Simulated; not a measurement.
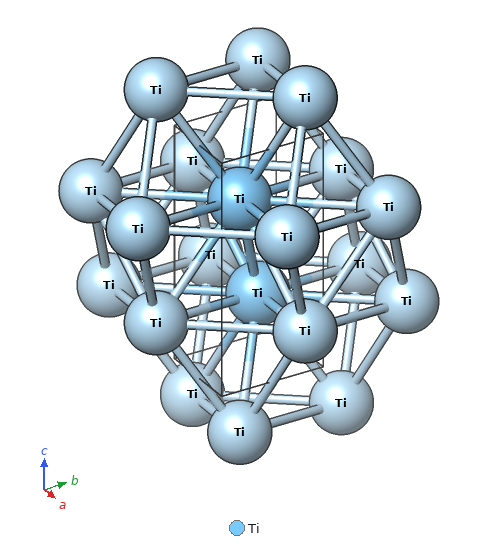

Crystal structure, ball-and-stick style, seen slightly off an axis. The wireframe shows the conventional unit cell. Outside the box, the atoms bonded to those within are drawn, in fainter colours.

Cell dimensions are a = 2.95 Å, b = 2.95 Å, c = 4.69 Å, α = 90.00°, β = 90.00°, γ = 120.00°.

### How many atoms does the box hold, once sharing is allowed for?

2 (titanium), counting shared atoms by their share.

### Which space group does it belong to?

P6_3/mmc (No. 194), with Ti on 2c.

### What is the name of this structure type?

Hexagonal close-packed (Mg type).

### Describe the environment of the Ti atoms.

Each Ti has twelve Ti in an anticuboctahedral arrangement at about 2.9 Å.

It goes back to a structure as deposited in the Crystallography Open Database. Earlier steps of the study may have refined or changed the cell and positions. It was run through an electronic-structure code as a DFT input.

Cost: the run behind this (2 atoms in its input) took 8.1 s of wall time on one thread of Intel Xeon 6975P-C (Granite Rapids), with a peak memory of 0.54 GiB. The host was shared, so the time is rough. The program was a development build.
